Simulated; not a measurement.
# CO on SiNi2 (001)

Aim: for SiNi2, compare the adsorption sites of CO.

Computed with an electronic-structure code (DFT PBEsol, scalar-relativistic, plane waves, PAW, unless a step's input says otherwise).

4 further runs of the same task are left out: 4 set aside as unsound or not needed.

### Step 1. The system as given

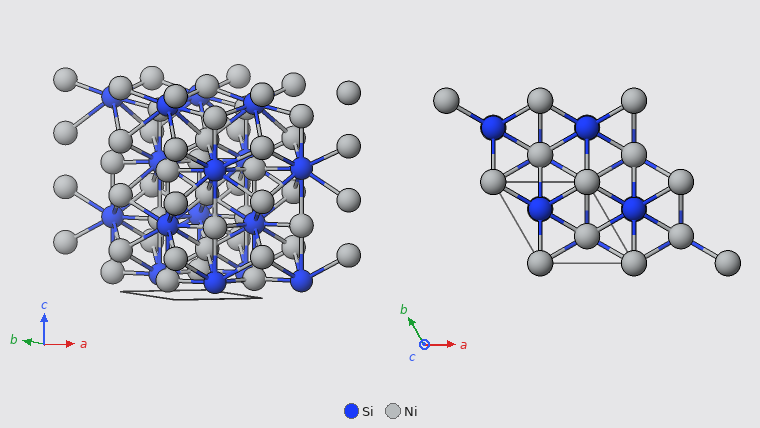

The starting structure, seen from the side (left, normal up) and from above (right) (silicon blue, nickel light grey; 2×2 surface cells, with atoms on the cell's edges repeated; the outline under the slab is one cell, and the vacuum is left out).

Structure file:

```
Si Ni
1.0
     3.86846    0.00000    0.00000
    -1.93423    3.35019    0.00000
     0.00000    0.00000   25.60472
Si Ni
4 8
Direct
  0.66667 0.33333 0.33197
  0.33333 0.66667 0.42799
  0.66667 0.33333 0.52742
  0.33333 0.66667 0.63640
  0.33333 0.66667 0.33197
  0.00000 0.00000 0.37998
  0.66667 0.33333 0.42799
  0.00000 0.00000 0.47600
  0.33333 0.66667 0.52287
  0.00000 0.00000 0.56980
  0.66667 0.33333 0.61825
  0.00000 0.00000 0.66236
```

Planes are indexed in the bulk's conventional cell (P6_3/mmc (No. 194)), a = 3.868 Å, b = 3.868 Å, c = 4.917 Å, α = 90.00°, β = 90.00°, γ = 120.00°.

This (001) slab, 8.6 Å thick as cut, with 17 Å of vacuum; its outer planes are Ni (top) and SiNi (bottom), was relaxed beforehand with its lower half held: -48929.1266 eV, work function 4.56 eV (top face), 4.61 eV (bottom face).

### Step 2. Start: CO, top (Ni)

input.yaml reads:

```yaml
crystal:
  lattice:
    - [3.8684636285, 0.0, 0.0]
    - [-1.9342318142, 3.3501877759, 0.0]
    - [0.0, 0.0, 28.7547242106]
  atoms:
    - { symbol: Si, position: [0.6666666667, 0.3333333333, 0.2956036002] }
    - { symbol: Ni, position: [0.3333333333, 0.6666666667, 0.2956036002] }
    - { symbol: Ni, position: [0.0, 0.0, 0.3383529693] }
    - { symbol: Si, position: [0.3333333333, 0.6666666667, 0.3811023382] }
    - { symbol: Ni, position: [0.6666666667, 0.3333333333, 0.3811023382] }
    - { symbol: Ni, position: [0.0, 0.0, 0.4238517072] }
    - { symbol: Si, position: [0.6666666667, 0.3333333333, 0.4696461189] }
    - { symbol: Ni, position: [0.3333333333, 0.6666666667, 0.4655941508] }
    - { symbol: Ni, position: [0.0, 0.0, 0.5073790499] }
    - { symbol: Si, position: [0.3333333333, 0.6666666667, 0.5666871255] }
    - { symbol: Ni, position: [0.6666666667, 0.3333333333, 0.5505259015] }
    - { symbol: Ni, position: [0.0, 0.0, 0.5898018701] }
    - { symbol: C, position: [0.0, 0.0, 0.6614422721] }
    - { symbol: O, position: [0.0, 0.0, 0.7014357003] }
basis:
  ecutwfc: 420
kpoints:
  mp_grid: { grid: [9, 9, 1] }
hamiltonian:
  xc: pbesol
scf:
  occupations: { method: gaussian, width: 0.1 }
output:
  forces: true
  eigenvalues: true
relax:
  adjacent_minimum: "off"
  f_tol: 0.03
  max_steps: 70
  constraints: [{ sites: [0, 1, 2, 3, 4, 5] }]
efield:
  axis: 3
  dipole_correction: true
  ramp_width: 0.04
```

The run is started by

```sh
$ dft run input.yaml --threads 4 --pin off --max-ram 10240MiB --backend cpu --events-out ev --progress --plain --runs-dir out
```

Log:

```text
Warning: RAYON_NUM_THREADS=4 ignored (pool sized by the plan → 4); use --threads N
Engine: dft, x86_64-unknown-linux-gnu
Pseudopotentials: kind: paw
Pseudopotential: Si, paw, valence charge 4, recommended cutoff 420 eV (normal), Si.paw
Pseudopotential: Ni, paw, valence charge 18, recommended cutoff 420 eV (normal), Ni.paw
Pseudopotential: C, paw, valence charge 4, recommended cutoff 420 eV (normal), C.paw
Pseudopotential: O, paw, valence charge 6, recommended cutoff 420 eV (normal), O.paw
Functional definition: PBEsol
  exchange = pbesol_x
  correlation = pbesol_c
Crystal: 14 atoms, lattice volume = 372.664 Å³
Basis set: ecut = 420 eV, 7345 PW (Γ), exchange–correlation on 54×54×400 points (8 copies of the dense FFT grid, shifted against one another)
Bands: 102, of which v1, the nominal top of the filled ones, is band 85 counted from 1 (84 counted from 0)
Symmetry: 6 space group operations
Space group: P3m1 (ITA 156), of the structure as read, at distance tolerance 7.2e-5 Å
k-points: 12 of 81 (time reversal used)
Non-local potential: Si, projectors of the file, l = 0: 2, l = 1: 2, l = 2: 2
Non-local potential: Ni, projectors of the file, l = 0: 3, l = 1: 2, l = 2: 3, l = 3: 1
Non-local potential: C, projectors of the file, l = 0: 2, l = 1: 2, l = 2: 1
Non-local potential: O, projectors of the file, l = 0: 2, l = 1: 2, l = 2: 1
PAW form: soft (Blöchl's): semilocal exchange-correlation on the pseudo side does not see the compensation charge
PAW frozen core: Si, regenerated for the run's functional, and the local potential with it (the file was generated under x = pbe(κ = 0.804, μ = 0.2195149727645171), c = pbe(β = 0.06672455060314922))
PAW frozen core: Ni, regenerated for the run's functional, and the local potential with it (the file was generated under x = pbe(κ = 0.804, μ = 0.2195149727645171), c = pbe(β = 0.06672455060314922))
PAW frozen core: C, regenerated for the run's functional, and the local potential with it (the file was generated under x = pbe(κ = 0.804, μ = 0.2195149727645171), c = pbe(β = 0.06672455060314922))
PAW frozen core: O, regenerated for the run's functional, and the local potential with it (the file was generated under x = pbe(κ = 0.804, μ = 0.2195149727645171), c = pbe(β = 0.06672455060314922))
PAW one-centre angular grid: Si, 110 points (default); XC on 64 Gauss nodes
PAW one-centre angular grid: Ni, 590 points (default); XC on 64 Gauss nodes
PAW one-centre angular grid: C, 110 points (default); XC on 64 Gauss nodes
PAW one-centre angular grid: O, 110 points (default); XC on 64 Gauss nodes
Initial density: superposition of atomic densities (neutral atoms: chi_scale 0, normalization atom), corrected by the library's trained network
Initial wavefunctions: pseudopotential atomic-orbital guess
Functional: x = pbesol(κ = 0.804, μ = 0.12345679012345678), c = pbesol(β = 0.046)
SCF iter   1: F=—  HF=-49736.218912 eV  |F-HF|=—  |Δ(HF+E_count)|=         —  Δρ=1.16e-2  dr2=8.44e-1  ethr=1.77e-3  p=-0.043 e·Å  D=-2.07e-2 V/Å  ΔV_dip=0.59 eV  dr2_dipole=2.41e-4  V_vac-E_F(+/−)=5.41/4.82 eV  ⟨swp⟩=10.2  Hψ=6594  notcnv=0  defer=23
efield: sawtooth ramp at fractional position 0.9785 (placed from the atoms, in the widest stretch of the axis that holds none; the zero of the levels goes with the place), width 0.0400; the density the first Hamiltonian is built on has a dipole p = -0.043 e·Å; the dipole correction subtracts the counter field D = -2.07e-2 V/Å, which shifts the + side's vacuum level by +0.59 eV against the − side's; the planar-averaged density in the ramp window peaks in size at 1.8e-5 e/Å³
preconditioner: auto → LDOS  [metal: Δε(μ)=0.022 eV  Ē_g=7.204 eV  σ=0.100 eV  W_gap=0.12  n_scr=98 (ndim 8)  ℏωp=19.8 eV  f_vac=0.548  D(μ)=8.03/eV (n_scr^D=48)  β→1.0]
SCF iter   2: F=—  HF=-49736.346659 eV  |F-HF|=—  |Δ(HF+E_count)|=   1.28e-1  Δρ=2.25e-2  dr2=1.22e0  ethr=4.97e-4  p=0.025 e·Å  D=1.20e-2 V/Å  ΔV_dip=-0.34 eV  dr2_dipole=2.77e-2  V_vac-E_F(+/−)=4.43/4.77 eV  ⟨swp⟩=3.3  Hψ=2453  notcnv=0  defer=117
SCF iter   3: F=—  HF=-49736.158566 eV  |F-HF|=—  |Δ(HF+E_count)|=   1.88e-1  Δρ=7.98e-3  dr2=1.60e-1  ethr=4.97e-4  p=0.003 e·Å  D=1.57e-3 V/Å  ΔV_dip=-0.05 eV  dr2_dipole=9.62e-3  V_vac-E_F(+/−)=4.71/4.75 eV  ⟨swp⟩=2.0  Hψ=2024  notcnv=0  defer=115
SCF iter   4: F=—  HF=-49736.133577 eV  |F-HF|=—  |Δ(HF+E_count)|=   2.50e-2  Δρ=1.46e-3  dr2=8.39e-3  ethr=9.39e-5  p=-0.013 e·Å  D=-6.10e-3 V/Å  ΔV_dip=0.18 eV  dr2_dipole=4.21e-5  V_vac-E_F(+/−)=4.88/4.70 eV  ⟨swp⟩=2.0  Hψ=1834  notcnv=0  defer=115
SCF iter   5: F=—  HF=-49736.133381 eV  |F-HF|=—  |Δ(HF+E_count)|=   1.96e-4  Δρ=9.56e-4  dr2=3.11e-3  ethr=4.94e-6  p=-0.010 e·Å  D=-5.08e-3 V/Å  ΔV_dip=0.15 eV  dr2_dipole=6.10e-5  V_vac-E_F(+/−)=4.83/4.68 eV  ⟨swp⟩=2.0  Hψ=2188  notcnv=0  defer=115
SCF iter   6: F=—  HF=-49736.133118 eV  |F-HF|=—  |Δ(HF+E_count)|=   2.63e-4  Δρ=3.44e-4  dr2=4.74e-4  ethr=1.83e-6  p=-0.013 e·Å  D=-6.23e-3 V/Å  ΔV_dip=0.18 eV  dr2_dipole=2.33e-6  V_vac-E_F(+/−)=4.85/4.67 eV  ⟨swp⟩=2.1  Hψ=1485  notcnv=0  defer=115
SCF iter   7: F=—  HF=-49736.133219 eV  |F-HF|=—  |Δ(HF+E_count)|=   1.01e-4  Δρ=2.63e-4  dr2=2.73e-4  ethr=2.79e-7  p=-0.013 e·Å  D=-6.40e-3 V/Å  ΔV_dip=0.18 eV  dr2_dipole=3.08e-5  V_vac-E_F(+/−)=4.85/4.66 eV  ⟨swp⟩=2.0  Hψ=1671  notcnv=0  defer=115
SCF iter   8: F=—  HF=-49736.133229 eV  |F-HF|=—  |Δ(HF+E_count)|=   9.38e-6  Δρ=1.08e-4  dr2=4.95e-5  ethr=1.61e-7  p=-0.014 e·Å  D=-6.70e-3 V/Å  ΔV_dip=0.19 eV  dr2_dipole=2.30e-6  V_vac-E_F(+/−)=4.85/4.66 eV  ⟨swp⟩=2.0  Hψ=1411  notcnv=0  defer=115
SCF iter   9: F=-49736.133232 eV  HF=-49736.133238 eV  |F-HF|=5.60e-6  |Δ(HF+E_count)|=   9.36e-6  Δρ=5.02e-5  dr2=1.16e-5  ethr=1.32e-8  p=-0.014 e·Å  D=-6.75e-3 V/Å  ΔV_dip=0.19 eV  dr2_dipole=2.73e-6  V_vac-E_F(+/−)=4.85/4.66 eV  ⟨swp⟩=16.9  Hψ=6464  notcnv=0
SCF 1 converged in 9 iterations: F = -49736.133232 eV  dr2 = 1.16e-5
relax step   1: F+E_penalty+E_count = -49736.13323227 eV  Δ(F+E_penalty+E_count) = +0.000e0 eV  max|allowed force component| = 2.780e0 eV/Å  Δτ_max = 0.0000 Å  (9 SCF iters, dr2 threshold 2.25e-5 eV, accepted)
[... from here on, the SCF cycles and remarks between the steps are left out ...]
relax step   2: F+E_penalty+E_count = -49736.49036795 eV  Δ(F+E_penalty+E_count) = -3.571e-1 eV  max|allowed force component| = 2.151e0 eV/Å  Δτ_max = 0.1478 Å  (7 SCF iters, dr2 threshold 1.00e-4 eV, accepted)
relax step   3: F+E_penalty+E_count = -49736.49063068 eV  Δ(F+E_penalty+E_count) = -2.627e-4 eV  max|allowed force component| = 3.475e0 eV/Å  Δτ_max = 0.1948 Å  (7 SCF iters, dr2 threshold 1.00e-4 eV, accepted)
relax step   4: F+E_penalty+E_count = -49736.67080244 eV  Δ(F+E_penalty+E_count) = -1.802e-1 eV  max|allowed force component| = 4.193e-1 eV/Å  Δτ_max = 0.1565 Å  (7 SCF iters, dr2 threshold 1.00e-4 eV, accepted)
relax step   5: F+E_penalty+E_count = -49736.68173663 eV  Δ(F+E_penalty+E_count) = -1.093e-2 eV  max|allowed force component| = 4.904e-2 eV/Å  Δτ_max = 0.0530 Å  (7 SCF iters, dr2 threshold 1.10e-5 eV, accepted)
relax step   6: F+E_penalty+E_count = -49736.68209928 eV  Δ(F+E_penalty+E_count) = -3.626e-4 eV  max|allowed force component| = 7.504e-2 eV/Å  Δτ_max = 0.0144 Å  (8 SCF iters, accepted)
relax step   7: F+E_penalty+E_count = -49736.68213759 eV  Δ(F+E_penalty+E_count) = -3.831e-5 eV  max|allowed force component| = 4.749e-3 eV/Å  Δτ_max = 0.0018 Å  (6 SCF iters, accepted)
SCF converged after 6 iterations
Free energy (F): -49736.682138 eV
Harris-Foulkes:  -49736.682138 eV  (|F-HF|=6.38e-8)
Internal energy: -49736.638438 eV  (E = F + TS)
E sigma→0 (E₀):  -49736.660288 eV
Entropy (-TS):   -0.043700 eV (-3.121 meV/atom)
Fermi energy:    3.147357 eV
Dipole field:    D = -0.037283 V/Å  (p = -0.076784 e·Å, saw-weighted, corrected)
Work function:   Φ+ = 5.7370 eV   Φ− = 4.6649 eV
Levels:          The Fermi level and band energies are counted from a zero that moves with the ramp; work functions are not
--- Per-component energies (eV) ---
  E_band       = -4585.291262
  E_kinetic    = 2710.757100
  E_local      = -410250.762003  (includes V_loc(G=0)·N_el)
  E_nonlocal   = 5277.174802
  E_hartree    = 201584.482796
  E_xc         = -1021.577965
  E_vxc        = -1223.123305  (∫ρ·V_xc dr)
  E_paw        = -15013.222715  (= ΣΔE_a)
  E_vpaw       = -4260.604425  (= ΣTr[D̂ρ^β])
  E_aug_tail   = 0.006362  (compensation charges beyond the density's cutoff)
  E_efield     = 0.001431  (sawtooth field / dipole correction)
  E_vefield    = -7.768612  (∫n·V_field dr)
  E_ewald      = 166974.740813
  E_core_change = 1.760942  (= ΣΔE_core)
  E_smearing   = -0.043700  (= −TS)
  E_closure    = -0.000000  (closes the sum)
  Σ components = -49736.682138   (vs F -49736.682138, Δ=0.00e0)
--- Forces (eV/Å), atoms counted from 1 ---
  atom   1  Si     0.00000000     0.00000000     0.77026943
  atom   2  Ni     0.00000000     0.00000000     0.63383312
  atom   3  Ni    -0.00000000     0.00000000    -1.11158547
  atom   4  Si    -0.00000000    -0.00000000    -0.20265463
  atom   5  Ni     0.00000000     0.00000000    -0.04315955
  atom   6  Ni    -0.00000000     0.00000000    -0.04765343
  atom   7  Si     0.00000000     0.00000000     0.00043728
  atom   8  Ni     0.00000000    -0.00000000    -0.00024679
  atom   9  Ni    -0.00000000    -0.00000000     0.00051094
  atom  10  Si     0.00000000     0.00000000    -0.00043217
  atom  11  Ni    -0.00000000     0.00000000     0.00043239
  atom  12  Ni     0.00000000     0.00000000    -0.00042819
  atom  13  C      0.00000000     0.00000000    -0.00410536
  atom  14  O      0.00000000    -0.00000000     0.00474918
  max |Σ_I F_I| component: 3.33e-5 eV/Å
--- Band table (eV; the first three rows and the last of 12) ---
  k-point 0: bands = ["-100.1803", "-100.0747", "-100.0617", "-99.9116", "-99.9068", "-99.8990", "-99.8554", "-99.8172", "-60.8874", "-60.7838", "-60.7838", "-60.6791", "-60.6791", "-60.6750", "-60.5369", "-60.5308", "-60.5308", "-60.5293", "-60.5256", "-60.5256", "-60.4754", "-60.4754", "-60.4676", "-60.4453", "-60.4453", "-60.4360", "-60.4360", "-60.4254", "-60.3954", "-60.3163", "-60.3163", "-60.2038", "-20.5347", "-9.2272", "-8.1700", "-7.0150", "-6.0428", "-5.4428", "-3.5731", "-3.1585", "-3.1585", "-2.4468", "-1.9449", "-1.9449", "-1.5753", "-1.5753", "-1.2698", "-1.1971", "-1.1971", "-0.7989", "-0.7989", "-0.7835", "-0.5841", "-0.3184", "-0.3184", "-0.1464", "-0.1464", "-0.1037", "-0.1037", "0.2004", "0.2004", "1.0605", "1.2826", "1.2826", "1.4047", "1.4047", "1.4215", "1.5058", "1.6660", "1.6660", "1.7440", "1.7440", "1.8117", "1.8117", "1.9334", "1.9334", "1.9830", "2.0888", "2.0888", "2.4287", "2.4287", "3.1495", "4.3875", "5.7631", "5.8382", "5.8382", "5.9500", "6.1815", "6.1815", "6.4223", "6.4397", "6.4397", "6.5530", "6.5530", "6.9437", "6.9574", "6.9574", "7.3384", "7.3384", "7.6282", "7.6282", "7.6903"]
[... 3 lines left out ...]
--- Relaxed structure (7 steps of the walk, 7 accepted, 0 SCFs on fresh bases) ---
  F+E_penalty+E_count = -49736.68213759 eV   max|allowed force component| = 4.749e-3 eV/Å
  atoms:
    - { symbol: Si, position: [0.6666666666666666, 0.3333333333333333, 0.2956036002] }
    - { symbol: Ni, position: [0.33333333333333337, 0.6666666666666666, 0.2956036002] }
    - { symbol: Ni, position: [0.0, 0.0, 0.3383529693] }
    - { symbol: Si, position: [0.33333333333333337, 0.6666666666666666, 0.38110233819999995] }
    - { symbol: Ni, position: [0.6666666666666666, 0.3333333333333333, 0.38110233819999995] }
    - { symbol: Ni, position: [0.0, 0.0, 0.4238517071999999] }
    - { symbol: Si, position: [0.6666666666666666, 0.3333333333333333, 0.4675113619639114] }
    - { symbol: Ni, position: [0.33333333333333337, 0.6666666666666666, 0.4659265754547306] }
    - { symbol: Ni, position: [1.3607417280824967e-30, -3.158485282691969e-19, 0.5079531520829211] }
    - { symbol: Si, position: [0.33333333333333337, 0.6666666666666666, 0.5628102923304312] }
    - { symbol: Ni, position: [0.6666666666666666, 0.3333333333333333, 0.5478129608730433] }
    - { symbol: Ni, position: [1.357684314295782e-30, -3.151171318181205e-19, 0.5903746428599175] }
    - { symbol: C, position: [-2.3759042165938696e-29, 5.515930424394238e-18, 0.6514162393214434] }
    - { symbol: O, position: [-2.3974746319710067e-29, 5.5663776072421635e-18, 0.6913179721826876] }
```

Wall time 3.4 min (4 threads of Intel Xeon at 2.50GHz (Skylake/Cascade Lake), shared host); peak memory 1.3 GiB.

Relaxation path:

| step | energy from step 1 (eV/cell) | largest force component (eV/Å) |
| --- | --- | --- |
| 1 | 0.0000 | 2.7800 |
| 2 | -0.3571 | 2.1514 |
| 3 | -0.3574 | 3.4747 |
| 4 | -0.5376 | 0.4193 |
| 5 | -0.5485 | 0.0490 |
| 6 | -0.5489 | 0.0750 |
| 7 | -0.5489 | 0.0047 |

Step 1 is the start.

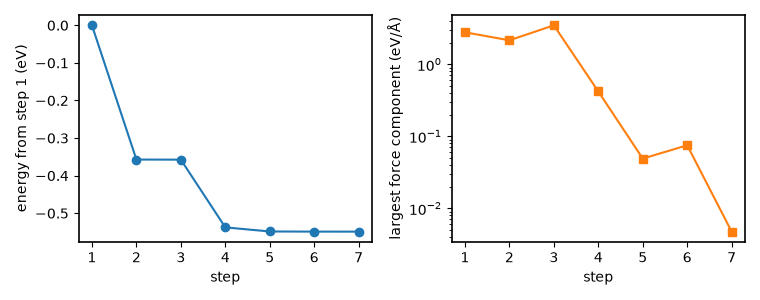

Energy and largest force along the relaxation.

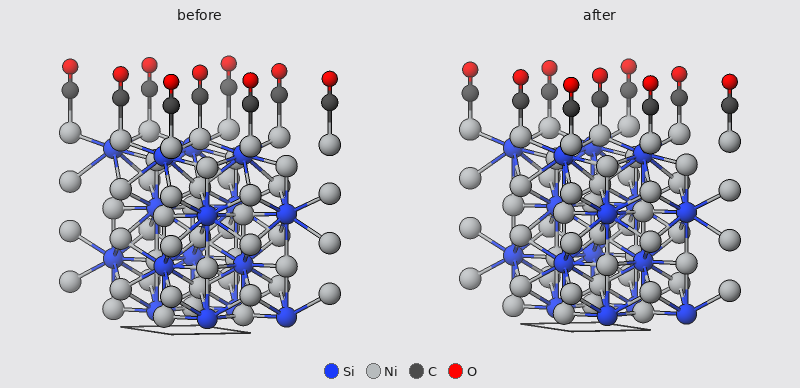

The structure before (left) and after (right) the relaxation, drawn at the same scale.

The cell repeats along c, and a dipole correction in the vacuum removes the field between the copies.

Atoms 1, 2, 3, 4, 5, 6 (counted from 1; the input counts from 0) are held at their places.

This gives work function 5.74 eV (top face), 4.66 eV (bottom face); dipole along +c -0.077 e·Å per cell.

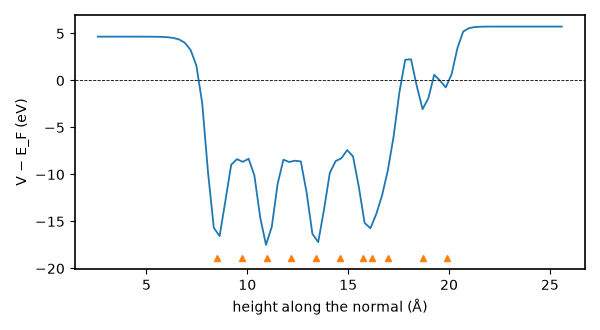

Plane-averaged electrostatic potential energy of an electron across the slab, counted from the Fermi level; triangles mark the atomic planes. The flat parts are the vacuum levels.

(Part 1 of 2 ends here.)
